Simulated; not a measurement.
**Collinear magnetic orders of EuSnP**

A self-consistent run ends on one state, which hangs on the start. Several orders of EuSnP are therefore started and their energies compared.

Method: PBEsol with U = 6 eV on Eu f; plane-wave spin-polarised DFT, collinear, default PAW files, self-consistent single point.

## Step 1: Set-up

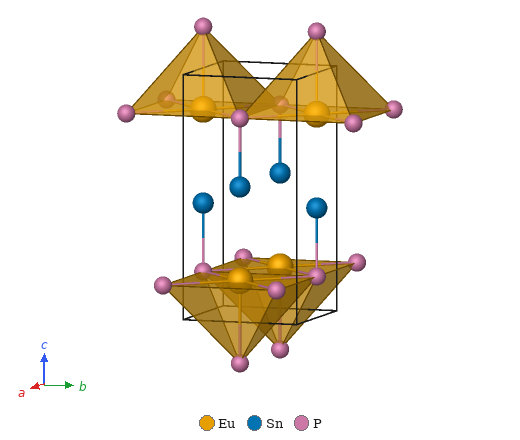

The starting structure, seen slightly off an axis (europium orange, tin blue, phosphorus pink). Some periodic images of atoms are drawn too.

## Step 2: Run 1 (ferro ++)

A self-consistent run from these starting moments shows which magnetic state they lead to.

All moments start parallel, the simplest order.

The input, input.yaml:

```yaml
crystal:
  lattice:
    - [4.2783, 0.0, 0.0]
    - [0.0, 4.2783, 0.0]
    - [0.0, 0.0, 8.762]
  atoms:
    - { symbol: Eu, position: [0.5, 0.0, 0.83066], spin: 7.0 }
    - { symbol: Eu, position: [0.0, 0.5, 0.16934], spin: 7.0 }
    - { symbol: Sn, position: [0.5, 0.0, 0.44808] }
    - { symbol: Sn, position: [0.0, 0.5, 0.55192] }
    - { symbol: P, position: [0.5, 0.0, 0.1681] }
    - { symbol: P, position: [0.0, 0.5, 0.8319] }
magnetization:
  spin_polarized: true
kpoints:
  mp_grid: { grid: [10, 10, 6] }
hamiltonian:
  xc: pbesol
  hubbard:
    sites: [{ species: Eu, l: f, u_eff: 6.0 }]
    projectors: ortho-atomic
scf:
  occupations: { method: fermi_dirac, width: 0.1 }
checkpoint:
  write: ground.run
  compress: false
  write_wavefunctions: false
  write_every: 100000
```

Launch:

```sh
> dft run input.yaml --threads 8 --pin off --max-ram 15360MiB --backend cpu --events-out ev --progress --plain --runs-dir out
```

Numbers of over 12 decimals in the logs are rounded to 6 here.

The log of the run:

```text
Engine: dft, x86_64-unknown-linux-gnu
Pseudopotentials: kind: paw
Pseudopotential: Eu, paw, valence charge 17, recommended cutoff 420 eV (normal), Eu.paw
Pseudopotential: Sn, paw, valence charge 14, recommended cutoff 420 eV (normal), Sn.paw
Pseudopotential: P, paw, valence charge 5, recommended cutoff 420 eV (normal), P.paw
Functional definition: PBEsol
  exchange = pbesol_x
  correlation = pbesol_c
Crystal: 6 atoms, lattice volume = 160.378 Å³
Basis set: ecut = 420 eV, 3117 PW (Γ)
Bands: 54, of which v1, the nominal top of the filled ones, is band 36 counted from 1 (35 counted from 0)
Symmetry: 16 space group operations
Space group: P4/nmm (ITA 129), of the structure as read, at distance tolerance 5.4e-5 Å
Magnetic group: BNS 129.411 (UNI 1071), of the structure as read, at distance tolerance 5.4e-5 Å
k-points: 84 of 600
Non-local potential: Eu, projectors of the file, l = 0: 3, l = 1: 2, l = 2: 2, l = 3: 3
Non-local potential: Sn, projectors of the file, l = 0: 2, l = 1: 2, l = 2: 2, l = 3: 2
Non-local potential: P, projectors of the file, l = 0: 2, l = 1: 2, l = 2: 2
PAW form: soft (Blöchl's): semilocal exchange-correlation on the pseudo side does not see the compensation charge
PAW frozen core: Eu, regenerated for the run's functional, and the local potential with it (the file was generated under x = pbe(κ = 0.804, μ = 0.219515), c = pbe(β = 0.066725))
PAW frozen core: Sn, regenerated for the run's functional, and the local potential with it (the file was generated under x = pbe(κ = 0.804, μ = 0.219515), c = pbe(β = 0.066725))
PAW frozen core: P, regenerated for the run's functional, and the local potential with it (the file was generated under x = pbe(κ = 0.804, μ = 0.219515), c = pbe(β = 0.066725))
PAW one-centre angular grid: Eu, 590 points (default); XC on 64 Gauss nodes
PAW one-centre angular grid: Sn, 590 points (default); XC on 64 Gauss nodes
PAW one-centre angular grid: P, 110 points (default); XC on 64 Gauss nodes
Initial density: superposition of atomic densities (chi_scale 0.1, normalization cell, long waves kept (reshape's long-wave potential 0.26 eV rms))
Initial wavefunctions: pseudopotential atomic-orbital guess
Functional: x = pbesol(κ = 0.804, μ = 0.123457), c = pbesol(β = 0.046)
SCF iter   1: F=—  HF=-30709.945650 eV  |F-HF|=—  |Δ(HF+E_count)|=         —  Δρ=4.19e-2 (↑4.19e-2 ↓2.72e-2)  dr2=3.98e0  dr2_m=9.79e-1  M=13.737 μB ∫|m|=13.992 μB  β_m=0.30  ethr=3.10e-3  ⟨swp⟩=7.1  Hψ=41325  notcnv=0  defer=136
preconditioner: auto → Kerker (q_TF=auto, 2.387 Å⁻¹)  [metal: Δε(μ)=0.004 eV  Ē_g=16.136 eV  σ=0.100 eV  W_gap=0.01  n_scr=38 (ndim 8)  ℏωp=24.2 eV  f_vac=0.000  D(μ)=1.36/eV (n_scr^D=2)]
spin=Collinear: Kerker preconditioning applied to the charge; magnetization (m = ρ↑ − ρ↓) channel mixes plain (no charge-response kernel on spin).
SCF iter   2: F=—  HF=-30710.784855 eV  |F-HF|=—  |Δ(HF+E_count)|=   8.39e-1  Δρ=2.33e-2 (↑2.33e-2 ↓1.90e-2)  dr2=1.55e0  dr2_m=3.97e-1  M=13.696 μB ∫|m|=13.986 μB  β_m=0.45  ethr=3.10e-3  ⟨swp⟩=3.8  Hψ=17322  notcnv=0  defer=3
SCF iter   3: F=—  HF=-30712.027489 eV  |F-HF|=—  |Δ(HF+E_count)|=    1.24e0  Δρ=2.04e-2 (↑2.04e-2 ↓7.57e-3)  dr2=1.20e0  dr2_m=1.43e-1  M=13.911 μB ∫|m|=14.239 μB  β_m=0.50  ethr=2.16e-3  ⟨swp⟩=4.1  Hψ=18454  notcnv=0  defer=6
SCF iter   4: F=—  HF=-30712.677528 eV  |F-HF|=—  |Δ(HF+E_count)|=   6.50e-1  Δρ=7.46e-3 (↑7.46e-3 ↓2.85e-3)  dr2=2.96e-1  dr2_m=1.72e-2  M=13.973 μB ∫|m|=14.319 μB  β_m=0.74  ethr=1.66e-3  ⟨swp⟩=5.5  Hψ=22792  notcnv=0  defer=25
SCF iter   5: F=—  HF=-30712.666528 eV  |F-HF|=—  |Δ(HF+E_count)|=   1.10e-2  Δρ=1.46e-3 (↑1.46e-3 ↓1.21e-3)  dr2=3.73e-2  dr2_m=2.50e-4  M=13.962 μB ∫|m|=14.306 μB  β_m=0.87  ethr=4.11e-4  ⟨swp⟩=6.5  Hψ=23342  notcnv=0  defer=38
SCF iter   6: F=—  HF=-30712.693716 eV  |F-HF|=—  |Δ(HF+E_count)|=   2.72e-2  Δρ=2.31e-3 (↑2.31e-3 ↓3.68e-4)  dr2=9.57e-3  dr2_m=1.54e-3  M=13.918 μB ∫|m|=14.282 μB  β_m=0.94  ethr=5.18e-5  ⟨swp⟩=4.9  Hψ=21069  notcnv=0  defer=49
SCF iter   7: F=—  HF=-30712.692992 eV  |F-HF|=—  |Δ(HF+E_count)|=   7.23e-4  Δρ=1.36e-3 (↑1.36e-3 ↓1.46e-4)  dr2=3.40e-3  dr2_m=6.78e-4  M=13.912 μB ∫|m|=14.283 μB  β_m=0.93  ethr=1.33e-5  ⟨swp⟩=3.5  Hψ=16671  notcnv=0  defer=6
SCF iter   8: F=—  HF=-30712.696096 eV  |F-HF|=—  |Δ(HF+E_count)|=   3.10e-3  Δρ=1.28e-3 (↑1.28e-3 ↓1.10e-4)  dr2=3.15e-3  dr2_m=6.05e-4  M=13.898 μB ∫|m|=14.278 μB  β_m=0.88  ethr=4.72e-6  ⟨swp⟩=3.1  Hψ=15589  notcnv=0  defer=7
SCF iter   9: F=—  HF=-30712.697076 eV  |F-HF|=—  |Δ(HF+E_count)|=   9.79e-4  Δρ=4.86e-4 (↑4.86e-4 ↓6.43e-5)  dr2=5.46e-4  dr2_m=8.55e-5  M=13.895 μB ∫|m|=14.279 μB  β_m=0.94  ethr=4.38e-6  ⟨swp⟩=2.9  Hψ=16052  notcnv=0  defer=10
SCF iter  10: F=—  HF=-30712.697369 eV  |F-HF|=—  |Δ(HF+E_count)|=   2.94e-4  Δρ=1.50e-4 (↑1.50e-4 ↓2.69e-5)  dr2=6.22e-5  dr2_m=7.90e-6  M=13.893 μB ∫|m|=14.279 μB  β_m=0.90  ethr=7.58e-7  ⟨swp⟩=2.3  Hψ=15366  notcnv=0  defer=3
Initial density: handed on by an earlier stage of this run
iter 1 solved again at ethr=1.50e-7 eV; its pass at ethr=1.39e-6 eV (dr2=1.08e-4 eV) is discarded
SCF iter   1: F=—  HF=-30712.697640 eV  |F-HF|=—  |Δ(HF+E_count)|=         —  Δρ=5.11e-4 (↑5.11e-4 ↓5.47e-5)  dr2=5.63e-4  dr2_m=9.54e-5  M=13.886 μB ∫|m|=14.275 μB  ethr=1.50e-7  ⟨swp⟩=2.6  Hψ=85872  notcnv=0  defer=2
iteration 1: the SCF starts in the orbital order of the open f shells that the search before it chose, by its bands or by converging an SCF in each of two, with that order's moments; no other order was found more than 0.2 meV higher (one found slightly lower counts as degenerate)
preconditioner: auto → Kerker (q_TF=auto, 2.387 Å⁻¹)  [metal: Δε(μ)=0.026 eV  Ē_g=16.277 eV  σ=0.100 eV  W_gap=0.06  n_scr=38 (ndim 8)  ℏωp=24.2 eV  f_vac=0.000  D(μ)=1.75/eV (n_scr^D=2)]
spin=Collinear: Kerker preconditioning applied to the charge; magnetization (m = ρ↑ − ρ↓) channel mixes plain (no charge-response kernel on spin).
SCF iter   2: F=—  HF=-30712.699142 eV  |F-HF|=—  |Δ(HF+E_count)|=   1.50e-3  Δρ=1.20e-3 (↑1.20e-3 ↓2.79e-4)  dr2=8.74e-3  dr2_m=4.07e-4  M=13.899 μB ∫|m|=14.285 μB  β_m=0.30  ethr=1.50e-7  ⟨swp⟩=3.7  Hψ=22702  notcnv=0
SCF iter   3: F=—  HF=-30712.698082 eV  |F-HF|=—  |Δ(HF+E_count)|=   1.06e-3  Δρ=2.71e-4 (↑2.71e-4 ↓2.01e-4)  dr2=3.46e-3  dr2_m=4.04e-6  M=13.893 μB ∫|m|=14.280 μB  β_m=0.34  ethr=1.50e-7  ⟨swp⟩=2.8  Hψ=18034  notcnv=0  defer=8
SCF iter   4: F=—  HF=-30712.697832 eV  |F-HF|=—  |Δ(HF+E_count)|=   2.50e-4  Δρ=1.43e-4 (↑1.36e-4 ↓1.43e-4)  dr2=1.68e-3  dr2_m=2.57e-6  M=13.891 μB ∫|m|=14.279 μB  β_m=0.56  ethr=1.50e-7  ⟨swp⟩=2.0  Hψ=12869  notcnv=0  defer=7
SCF iter   5: F=—  HF=-30712.697588 eV  |F-HF|=—  |Δ(HF+E_count)|=   2.44e-4  Δρ=8.25e-5 (↑8.25e-5 ↓4.63e-5)  dr2=6.58e-5  dr2_m=1.59e-6  M=13.888 μB ∫|m|=14.277 μB  β_m=0.78  ethr=1.50e-7  ⟨swp⟩=2.4  Hψ=13234  notcnv=0  defer=7
SCF iter   6: F=—  HF=-30712.697578 eV  |F-HF|=—  |Δ(HF+E_count)|=   1.00e-5  Δρ=1.58e-5 (↑1.57e-5 ↓1.58e-5)  dr2=2.66e-6  dr2_m=9.71e-8  M=13.887 μB ∫|m|=14.277 μB  β_m=0.83  ethr=9.14e-8  ⟨swp⟩=1.8  Hψ=12118  notcnv=0  defer=7
SCF iter   7: F=—  HF=-30712.697578 eV  |F-HF|=—  |Δ(HF+E_count)|=   1.60e-7  Δρ=1.74e-5 (↑1.74e-5 ↓7.34e-6)  dr2=1.31e-6  dr2_m=1.00e-7  M=13.887 μB ∫|m|=14.277 μB  β_m=0.92  ethr=3.69e-9  ⟨swp⟩=2.5  Hψ=15332  notcnv=0  defer=7
SCF iter   8: F=-30712.697578 eV  HF=-30712.697578 eV  |F-HF|=1.30e-8  |Δ(HF+E_count)|=   1.17e-8  Δρ=3.15e-6 (↑3.15e-6 ↓2.10e-6)  dr2=4.75e-8  dr2_m=2.74e-9  M=13.887 μB ∫|m|=14.277 μB  ethr=1.39e-10  ⟨swp⟩=8.3  Hψ=46470  notcnv=0
SCF 1 converged in 8 iterations: F = -30712.697578 eV  dr2 = 4.75e-8
  greatest PAW one-centre occupation: 1.000 electrons in one spin orbital (limit 2), on the Eu atom at site 1 (counted from 0), in its partial waves of l = 0
SCF converged after 18 iterations (10 of them in the search for the orbital order of the open f shells)
Magnetization: 13.8872 μB (42.9436 up, 29.0564 down)
Absolute magnetization: 14.2782 μB (∫|ρ↑−ρ↓|, with the PAW one-centre terms)
Spin contamination: 0.1545 ħ² per cell (⟨S²⟩ above its minimum at these occupations)
Per-site moments (μB) at R_I (Å): [(6.837749, 1.219618), (6.837749, 1.219618), (-0.00504652, 1.0119387135), (-0.00504652, 1.0119387135), (-0.064725, 1.0119387135), (-0.064725, 1.0119387135)]
Free energy (F): -30712.697578 eV
Harris-Foulkes:  -30712.697578 eV  (|F-HF|=1.30e-8)
Internal energy: -30712.638943 eV  (E = F + TS)
E sigma→0 (E₀):  -30712.668261 eV
Entropy (-TS):   -0.058635 eV (-9.773 meV/atom)
Fermi energy:    9.685886 eV
--- Per-component energies (eV) ---
  E_band       = -213.267304
  E_kinetic    = 1216.881088
  E_local      = -6157.709929  (includes V_loc(G=0)·N_el)
  E_nonlocal   = 971.219732
  E_hartree    = 2849.189548
  E_xc         = -1231.685620
  E_vxc        = -719.221972  (∫ρ·V_xc dr)
  E_hubbard    = 0.503002  (on-site DFT+U / exact-exchange correction)
  E_vhub       = -40.611806  (the Hubbard potential's part of the band-sum identity)
  E_paw        = -21820.349238  (= ΣΔE_a)
  E_vpaw       = -1182.202961  (= ΣTr[D̂ρ^β])
  E_aug_tail   = 0.000005  (compensation charges beyond the density's cutoff)
  E_ewald      = -6542.523067
  E_core_change = 1.835534  (= ΣΔE_core)
  E_smearing   = -0.058635  (= −TS)
  E_closure    = 0.000000  (closes the sum)
  Σ components = -30712.697578   (vs F -30712.697578, Δ=0.00e0)
--- Band table (eV; the first three rows and the last of 168) ---
  k-point 0 ↑: bands = [... 32 lower, 8.2126, 8.2614, 8.2614, 8.2663, 8.2676, 8.2715, 8.5275, 8.5275, ... 14 higher]
  k-point 1 ↑: bands = [... 32 lower, 8.2121, 8.2533, 8.2533, 8.2662, 8.2968, 8.3640, 8.5312, 8.5312, ... 14 higher]
  k-point 2 ↑: bands = [... 32 lower, 8.2123, 8.2451, 8.2451, 8.2660, 8.4586, 8.5370, 8.5370, 8.6339, ... 14 higher]
  k-point 83 ↓: bands = [... 32 lower, 11.9858, 11.9858, 14.6232, 14.6232, 15.1961, 15.1961, 15.9642, 15.9642, ... 14 higher]
Occupation matrices written to <dir>
```

Run time: 48 s. Hardware: 8 threads of Intel Xeon at 2.70GHz, shared host; peak memory 1.6 GiB; 5.2 min of CPU time.

Site moment by atom:

| atom | site moment (μB) |
| --- | --- |
| Eu1 | 6.84 |
| Eu2 | 6.84 |
| Sn3 | -0.01 |
| Sn4 | -0.01 |
| P5 | -0.06 |
| P6 | -0.06 |

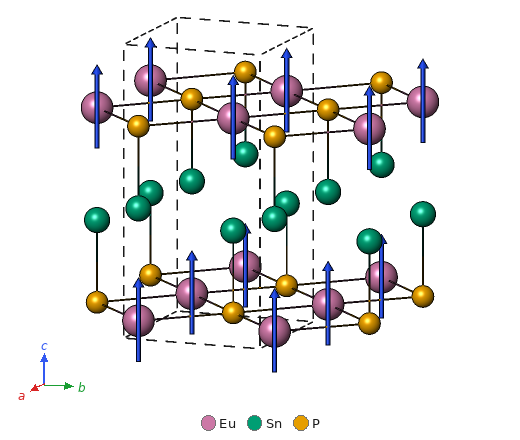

Site moment as arrows, the longest 6.84 μB. Up and down stand for the sign. Arrows give size and sign along the axis of quantisation, drawn up and down the page. 2×2×1 cells are drawn. Some periodic images of atoms are drawn too.

The run ends ferromagnetic, with moments up to 6.84 μB.

## Step 3: Run 2 (antiferro +−)

Opposed moments come next; the k mesh has the same density, so that energies compare.

Edit input.yaml of step 2 so:

```diff
@@ -7,3 +7,3 @@
     - { symbol: Eu, position: [0.5, 0.0, 0.83066], spin: 7.0 }
-    - { symbol: Eu, position: [0.0, 0.5, 0.16934], spin: 7.0 }
+    - { symbol: Eu, position: [0.0, 0.5, 0.16934], spin: -7.0 }
     - { symbol: Sn, position: [0.5, 0.0, 0.44808] }
```

The log of the run:

```text
[...]
Crystal: 6 atoms, lattice volume = 160.378 Å³
Basis set: ecut = 420 eV, 3117 PW (Γ)
Bands: 54, of which v1, the nominal top of the filled ones, is band 36 counted from 1 (35 counted from 0)
Symmetry: 8 space group operations
[...]
k-points: 84 of 600 (time reversal used)
[...]
Starting magnetic order: antiferromagnet; an inversion exchanges its spin sublattices: spin-degenerate at every k-point
[...]
SCF iter   1: F=—  HF=-30709.934682 eV  |F-HF|=—  |Δ(HF+E_count)|=         —  Δρ=3.53e-2 (↑3.53e-2 ↓3.53e-2)  dr2=3.97e0  dr2_m=9.77e-1  M=-0.000 μB ∫|m|=13.869 μB  β_m=0.30  ethr=3.10e-3  ⟨swp⟩=6.8  Hψ=42239  notcnv=0  defer=184
[...]
SCF iter   9: F=-30712.689164 eV  HF=-30712.689164 eV  |F-HF|=1.46e-10  |Δ(HF+E_count)|=   2.71e-8  Δρ=1.21e-6 (↑1.16e-6 ↓1.21e-6)  dr2=1.34e-8  dr2_m=3.05e-10  M=-0.000 μB ∫|m|=14.167 μB  ethr=1.39e-10  ⟨swp⟩=8.3  Hψ=42972  notcnv=0
SCF 1 converged in 9 iterations: F = -30712.689164 eV  dr2 = 1.34e-8
[...]
SCF converged after 18 iterations (9 of them in the search for the orbital order of the open f shells)
Magnetization: -0.0000 μB (36.0000 up, 36.0000 down)
Absolute magnetization: 14.1660 μB (∫|ρ↑−ρ↓|, with the PAW one-centre terms)
[...]
Per-site moments (μB) at R_I (Å): [(6.837402, 1.219618), (-6.837403, 1.219618), (-0.00436131, 1.0119387135), (0.00436131, 1.0119387135), (0.038530, 1.0119387135), (-0.038530, 1.0119387135)]
Free energy (F): -30712.689164 eV
[...]
Internal energy: -30712.632692 eV  (E = F + TS)
E sigma→0 (E₀):  -30712.660928 eV
Entropy (-TS):   -0.056472 eV (-9.412 meV/atom)
Fermi energy:    9.687667 eV
[...]
--- Band table (eV; the first three rows and the last of 168) ---
  k-point 0 ↑: bands = [... 32 lower, 8.4287, 9.3761, 9.3761, 9.8535, 9.8535, 10.2916, 11.4319, 12.4772, ... 14 higher]
  k-point 1 ↑: bands = [... 32 lower, 8.3963, 9.3318, 9.3318, 9.9982, 9.9982, 10.3103, 11.3782, 11.7670, ... 14 higher]
  k-point 2 ↑: bands = [... 32 lower, 8.5750, 9.2801, 9.2801, 10.2837, 10.2837, 10.3522, 10.7426, 11.2721, ... 14 higher]
  k-point 83 ↓: bands = [... 32 lower, 8.2997, 8.5222, 8.5849, 9.3742, 9.3742, 10.1953, 10.1953, 11.6352, ... 14 higher]
Occupation matrices written to <dir>
```

Run time: 56 s. Hardware: 8 threads; peak memory 1.7 GiB; 6.6 min of CPU time.

Site moment by atom:

| atom | site moment (μB) |
| --- | --- |
| Eu1 | 6.84 |
| Eu2 | -6.84 |
| Sn3 | 0.00 |
| Sn4 | 0.00 |
| P5 | 0.04 |
| P6 | -0.04 |

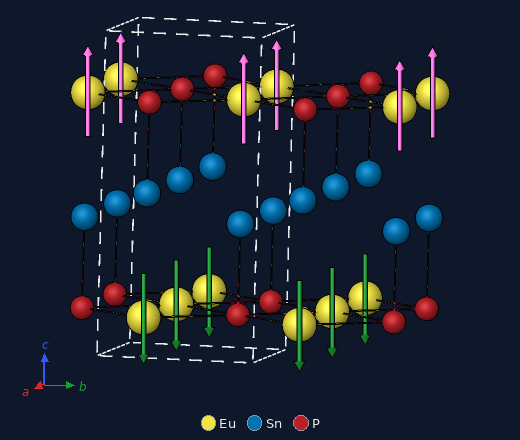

Site moment as arrows, the longest 6.84 μB. Up and down stand for the sign. Arrows give size and sign along the axis of quantisation, drawn up and down the page. The two directions have two colours. 2×2×1 cells are drawn. Some periodic images of atoms are drawn too.

The run ends antiferromagnetic, with moments up to 6.84 μB, 1.40 meV an atom above the first run in free energy.

## Step 4: Run 3 (antiferro q=(1/2,1/2,0) +−+−)

Wavevectors q are in fractions of the reciprocal vectors of the first cell as typed.

This order needs a doubled cell of 12 atoms.

input.yaml, the sections that differ from step 3:

```yaml
crystal:
  lattice:
    - [8.5566, 0.0, 0.0]
    - [4.2783, 4.2783, 0.0]
    - [0.0, 0.0, 8.762]
  atoms:
    - { symbol: Eu, position: [0.25, 0.0, 0.83066], spin: 7.0 }
    - { symbol: Eu, position: [0.75, 0.0, 0.83066], spin: -7.0 }
    - { symbol: Eu, position: [0.75, 0.5, 0.16934], spin: 7.0 }
    - { symbol: Eu, position: [0.25, 0.5, 0.16934], spin: -7.0 }
    - { symbol: Sn, position: [0.25, 0.0, 0.44808] }
    - { symbol: Sn, position: [0.75, 0.0, 0.44808] }
    - { symbol: Sn, position: [0.75, 0.5, 0.55192] }
    - { symbol: Sn, position: [0.25, 0.5, 0.55192] }
    - { symbol: P, position: [0.25, 0.0, 0.1681] }
    - { symbol: P, position: [0.75, 0.0, 0.1681] }
    - { symbol: P, position: [0.75, 0.5, 0.8319] }
    - { symbol: P, position: [0.25, 0.5, 0.8319] }
kpoints:
  mp_grid: { grid: [5, 10, 6] }
# magnetization, hamiltonian, scf, checkpoint: as in step 3
```

The log of the run:

```text
[...]
Crystal: 12 atoms, lattice volume = 320.757 Å³
Basis set: ecut = 420 eV, 6265 PW (Γ)
Bands: 104, of which v1, the nominal top of the filled ones, is band 72 counted from 1 (71 counted from 0)
Symmetry: 8 space group operations
[...]
k-points: 72 of 300
[...]
Free energy (F): -61425.372958 eV
[...]
Internal energy: -61425.258989 eV  (E = F + TS)
E sigma→0 (E₀):  -61425.315974 eV
Entropy (-TS):   -0.113968 eV (-9.497 meV/atom)
Fermi energy:    9.688367 eV
[...]
Occupation matrices written to <dir>
[key lines of the parts left out:]
SCF converged after 19 iterations (10 of them in the search for the orbital order of the open f shells)
Magnetization: 0.0000 μB (72.0000 up, 72.0000 down)
```

Elapsed: 2.5 min, on 8 threads; peak memory 4.6 GiB; 18 min of CPU time.

(Part 1 of 2 ends here.)

[Logs and program files are shortened in this print: banners, set-up blocks, solver, clock and traceback lines can be left out without a mark of their own.]

[Logs are printed without paths, hosts, clocks, repeated set-up lines and the standing remarks that a program may print on its own settings, such as how far it seeks lower states.]

[Hosts, paths, dates, database ids (printed as entryN), source tags and the programs' standing remarks are cut or masked in the printed files.]

[Where a cell is said to come from a database of computed structures, the database is the Materials Project.]
